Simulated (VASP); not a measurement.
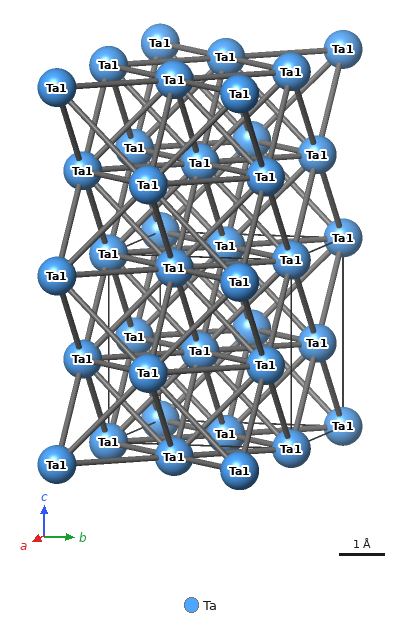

**Figure 1.** The starting structure (ball-and-stick view of the cell 4 times as large as that of the calculation, set on its symmetry axes, repeated 2 × 1 × 2, seen slightly off an axis; atoms are numbered from 1 in the order of the input).

Run report: Ta, geometry relaxation (part 1 of 2)

Ta (Fm-3m, 1 atom in the cell), computed with Kohn-Sham DFT of a periodic cell, PBEsol, VASP PAW PBE potentials, recommended, no spin polarisation (VASP 6.6.1).

The structure derives from an entry of the Crystallography Open Database.

INCAR
```
SYSTEM = Ta
ALGO = Normal ; EDIFF = 1E-6
EDIFFG = -0.03 ; ENCUT = 600
GGA = PS ; IBRION = 2
ISIF = 3 ; ISMEAR = -1
LASPH = .TRUE. ; LCHARG = .FALSE.
LREAL = .FALSE. ; LWAVE = .FALSE.
NELM = 100 ; NSW = 80
PREC = Accurate ; PSTRESS = -20.0
SIGMA = 0.05
```

KPOINTS
```
k-points
0
G
  9 9 9
  0 0 0
```

POSCAR
```
Ta
1.0
    0.0000000000      2.1100000000      2.1100000000
    2.1100000000      0.0000000000      2.1100000000
    2.1100000000      2.1100000000      0.0000000000
Ta
1
Direct
    0.0000000000      0.0000000000      0.0000000000
```

Machine: 1 thread of Intel Xeon (Emerald Rapids), 360 GiB of memory available, shared host.

Launch command:
```bash
cat potpaw_PBE.64/Ta_pv/POTCAR > POTCAR
mpirun -np 1 vasp_std > vasp.out
```

OSZICAR
```
N       E                     dE             d eps       ncg     rms          rms(c)
DAV:   1     0.510745680801E+02    0.51075E+02   -0.70948E+03   630   0.130E+03
DAV:   2    -0.120470655759E+02   -0.63122E+02   -0.62287E+02   751   0.263E+02
DAV:   3    -0.128547874380E+02   -0.80772E+00   -0.77642E+00   742   0.289E+01
DAV:   4    -0.128664942751E+02   -0.11707E-01   -0.11691E-01   748   0.226E+00
DAV:   5    -0.128665843667E+02   -0.90092E-04   -0.90090E-04   692   0.162E-01    0.125E+01
DAV:   6    -0.124349205241E+02    0.43166E+00   -0.49271E-01   637   0.825E+00    0.589E+00
DAV:   7    -0.123013568402E+02    0.13356E+00   -0.39148E-01   660   0.689E+00    0.348E-01
DAV:   8    -0.122989149745E+02    0.24419E-02   -0.29115E-03   674   0.755E-01    0.502E-02
DAV:   9    -0.122989107935E+02    0.41810E-05   -0.57304E-05   680   0.927E-02    0.281E-02
DAV:  10    -0.122989081717E+02    0.26218E-05   -0.32963E-06   667   0.250E-02    0.495E-03
DAV:  11    -0.122989084565E+02   -0.28476E-06   -0.15494E-07   329   0.581E-03
   1 F= -.12533438E+02 E0= -.12530038E+02  d E =-.125334E+02
       N       E                     dE             d eps       ncg     rms          rms(c)
DAV:   1    -0.125631878112E+02   -0.26428E+00   -0.88249E+00   635   0.428E+01    0.465E+00
DAV:   2    -0.123441760988E+02    0.21901E+00   -0.29018E-01   637   0.713E+00    0.158E+00
DAV:   3    -0.122916549108E+02    0.52521E-01   -0.17008E-01   666   0.517E+00    0.671E-01
DAV:   4    -0.122925003739E+02   -0.84546E-03   -0.19102E-03   696   0.502E-01    0.642E-02
DAV:   5    -0.122924756520E+02    0.24722E-04   -0.26930E-04   677   0.204E-01    0.341E-02
DAV:   6    -0.122924754145E+02    0.23749E-06   -0.40720E-06   660   0.263E-02
   2 F= -.12512083E+02 E0= -.12508554E+02  d E =0.213547E-01
       N       E                     dE             d eps       ncg     rms          rms(c)
DAV:   1    -0.124433118023E+02   -0.15084E+00   -0.46192E+00   635   0.321E+01    0.321E+00
DAV:   2    -0.123321510232E+02    0.11116E+00   -0.16057E-01   637   0.499E+00    0.109E+00
DAV:   3    -0.123074006981E+02    0.24750E-01   -0.83144E-02   658   0.347E+00    0.408E-01
DAV:   4    -0.123077835312E+02   -0.38283E-03   -0.96162E-04   696   0.352E-01    0.430E-02
DAV:   5    -0.123077887497E+02   -0.52185E-05   -0.57283E-05   696   0.871E-02    0.233E-02
DAV:   6    -0.123077883742E+02    0.37555E-06   -0.11010E-06   469   0.136E-02
   3 F= -.12537856E+02 E0= -.12534448E+02  d E =-.441882E-02
```

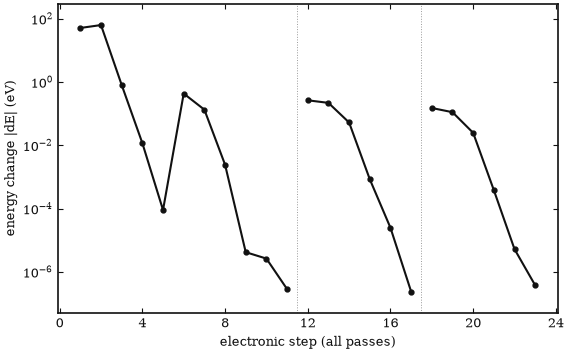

**Figure 2.** Convergence of the self-consistent field: energy change |dE| against the electronic step. Each stretch between dotted lines is the SCF of one geometry step of a relaxation. The 3 ionic steps take 6 to 11 electronic steps each. The density is held fixed in the first few steps, and dE rises again when its update begins.

Parts of OUTCAR
```
SYSTEM = Ta
   EDIFF = 1E-6
   EDIFFG = -0.03
   ENCUT = 600
   GGA = PS
   IBRION = 2
   ISIF = 3
   ISMEAR = -1
   LASPH = .TRUE.
   LREAL = .FALSE.
   NELM = 100
   NSW = 80
   PREC = Accurate
   PSTRESS = -20.0

 ion  position               nearest neighbor table
   1  0.000  0.000  0.000-

  LATTYP: Found a face centered cubic cell.
 ALAT       =     4.2200000000

  Lattice vectors:

 A1 = (   0.0000000000,   2.1100000000,   2.1100000000)
 A2 = (   2.1100000000,   0.0000000000,   2.1100000000)
 A3 = (   2.1100000000,   2.1100000000,   0.0000000000)

Analysis of symmetry for initial positions (statically):
=====================================================================
 Subroutine PRICEL returns:
 Original cell was already a primitive cell.

 Routine SETGRP: Setting up the symmetry group for a
 face centered cubic supercell.

 Subroutine GETGRP returns: Found 48 space group operations
 (whereof 48 operations were pure point group operations)
 out of a pool of 48 trial point group operations.

The static configuration has the point symmetry O_h .

Analysis of symmetry for dynamics (positions and initial velocities):
=====================================================================
 Subroutine PRICEL returns:
 Original cell was already a primitive cell.

 Routine SETGRP: Setting up the symmetry group for a
 face centered cubic supercell.

 Subroutine GETGRP returns: Found 48 space group operations
 (whereof 48 operations were pure point group operations)
 out of a pool of 48 trial point group operations.

The dynamic configuration has the point symmetry O_h .

 Subroutine INISYM returns: Found 48 space group operations
 (whereof 48 operations are pure point group operations),
 and found     1 'primitive' translations

----------------------------------------------------------------------------------------

                                     Primitive cell

  volume of cell :      18.7879

  direct lattice vectors                    reciprocal lattice vectors
     0.000000000  2.110000000  2.110000000    -0.236966825  0.236966825  0.236966825
     2.110000000  0.000000000  2.110000000     0.236966825 -0.236966825  0.236966825
     2.110000000  2.110000000  0.000000000     0.236966825  0.236966825 -0.236966825

  length of vectors
     2.983990617  2.983990617  2.983990617     0.410438580  0.410438580  0.410438580

  position of ions in fractional coordinates (direct lattice)
     0.000000000  0.000000000  0.000000000

  ion indices of the primitive-cell ions
   primitive index   ion index
                 1           1

----------------------------------------------------------------------------------------

 KPOINTS: k-points

Automatic generation of k-mesh.
 Grid dimensions read from file:
 generate k-points for:    9    9    9

 Generating k-lattice:

  Cartesian coordinates                     Fractional coordinates (reciprocal lattice)
    -0.026329647  0.026329647  0.026329647     0.111111111  0.000000000  0.000000000
     0.026329647 -0.026329647  0.026329647     0.000000000  0.111111111  0.000000000
     0.026329647  0.026329647 -0.026329647     0.000000000  0.000000000  0.111111111

  Length of vectors
     0.045604287  0.045604287  0.045604287

  Shift w.r.t. Gamma in fractional coordinates (k-lattice)
     0.000000000  0.000000000  0.000000000

 Subroutine IBZKPT returns following result:
 ===========================================

 Found     35 irreducible k-points:

 Following reciprocal coordinates:
            Coordinates               Weight
  0.000000  0.000000  0.000000      1.000000
  0.111111  0.000000  0.000000      8.000000
  0.222222  0.000000  0.000000      8.000000
  0.333333  0.000000  0.000000      8.000000
  0.444444  0.000000  0.000000      8.000000
  0.111111  0.111111  0.000000      6.000000
  0.222222  0.111111  0.000000     24.000000
  0.333333  0.111111  0.000000     24.000000
  0.444444  0.111111  0.000000     24.000000
 -0.444444  0.111111  0.000000     24.000000
 -0.333333  0.111111  0.000000     24.000000
 -0.222222  0.111111  0.000000     24.000000
 -0.111111  0.111111  0.000000     12.000000
  0.222222  0.222222  0.000000      6.000000
  0.333333  0.222222  0.000000     24.000000
  0.444444  0.222222  0.000000     24.000000
 -0.444444  0.222222  0.000000     24.000000
 -0.333333  0.222222  0.000000     24.000000
 -0.222222  0.222222  0.000000     12.000000
  0.333333  0.333333  0.000000      6.000000
  0.444444  0.333333  0.000000     24.000000
 -0.444444  0.333333  0.000000     24.000000
 -0.333333  0.333333  0.000000     12.000000
  0.444444  0.444444  0.000000      6.000000
 [... further k-points ...]
   k-points           NKPTS =     35   k-points in BZ     NKDIM =     35   number of bands    NBANDS=      9
   number of dos      NEDOS =    301   number of ions     NIONS =      1
   total plane-waves  NPLWV =  13824
   dimension x,y,z NGX =    24 NGY =   24 NGZ =   24
   dimension x,y,z NGXF=    48 NGYF=   48 NGZF=   48
   ions per type =               1
   NGX,Y,Z   is equivalent  to a cutoff of  13.37, 13.37, 13.37 a.u.
   NGXF,Y,Z  is equivalent  to a cutoff of  26.74, 26.74, 26.74 a.u.
 SYSTEM =  Ta
   PREC   = accura    normal or accurate (medium, high low for compatibility)
   ISTART =      0    job   : 0-new  1-cont  2-samecut
   ICHARG =      2    charge: 1-file 2-atom 10-const
   ISPIN  =      1    spin polarized calculation?
   LNONCOLLINEAR =      F non collinear calculations
   LSORBIT =      F    spin-orbit coupling
   LASPH  =      T    aspherical Exc in radial PAW
   ENCUT  =  600.0 eV  44.10 Ry    6.64 a.u.   5.96  5.96  5.96*2*pi/ulx,y,z
   NELM   =    100;   NELMIN=  2; NELMDL= -5     # of ELM steps
   EDIFF  = 0.1E-05   stopping-criterion for ELM
   LREAL  =      F    real-space projection
   EDIFFG = -.3E-01   stopping-criterion for IOM
   NSW    =     80    number of steps for IOM
   IBRION =      2    ionic relax: 0-MD 1-quasi-New 2-CG
   NFREE  =      1    steps in history (QN), initial steepest desc. (CG)
   ISIF   =      3    stress and relaxation
   ISYM   =      2    0-nonsym 1-usesym 2-fastsym
   POTIM  = 0.5000    time-step for ionic-motion
   TEBEG  =    0.0;   TEEND  =   0.0 temperature during run
   PSTRESS=  -20.0 pullay stress
   NELECT =      11.0000    total number of electrons
   NUPDOWN=      -1.0000    fix difference up-down
   EMIN   =  10.00;   EMAX   =-10.00  energy-range for DOS
   EFERMI =   0.00;   METHOD = LEGACY
   ISMEAR =    -1;   SIGMA  =   0.05  broadening in eV -4-tet -1-fermi 0-gaus
   EFERMI_NEDOS =   21; number of points for ismear=-14 and -15
   IALGO  =     38    algorithm
   IMIX   =      4    mixing-type and parameters
     AMIX     =   0.40;   BMIX     =  1.00
     AMIX_MAG =   1.60;   BMIX_MAG =  1.00
  volume/ion in A,a.u.               =      18.79       126.79
  Fermi-wavevector in a.u.,A,eV,Ry     =   1.369556  2.588086 25.520242  1.875685
  Thomas-Fermi vector in A             =   2.495421
   LORBIT       =      0    0 simple, 1 ext, 2 COOP (PROOUT), +10 PAW based schemes
   GGA     = PS    functional components
   LHFCALC =     F    Hartree Fock is set to
   AEXX    =    0.0000 exact exchange contribution
   IVDW    =     0    specifies the selected vdW correction
   LEPSILON=     F    determine dielectric tensor
   LRPA    =     F    only Hartree local field effects (RPA)
 conjugate gradient relaxation of ions
 non-spin polarized calculation
  energy-cutoff  :      600.00
  volume of cell :       18.79
 maximum number of plane-waves:       638
   NGX = 11   NGY = 11   NGZ = 11

--------------------------------------- Ionic step        1  -------------------------------------------

 number of electron      11.0000001 magnetization
```

The PBEsol cell relaxation behind this needed 9.3 s of wall time on one MPI rank of Intel Xeon Platinum 8559C (Emerald Rapids). The machine was shared with other jobs.
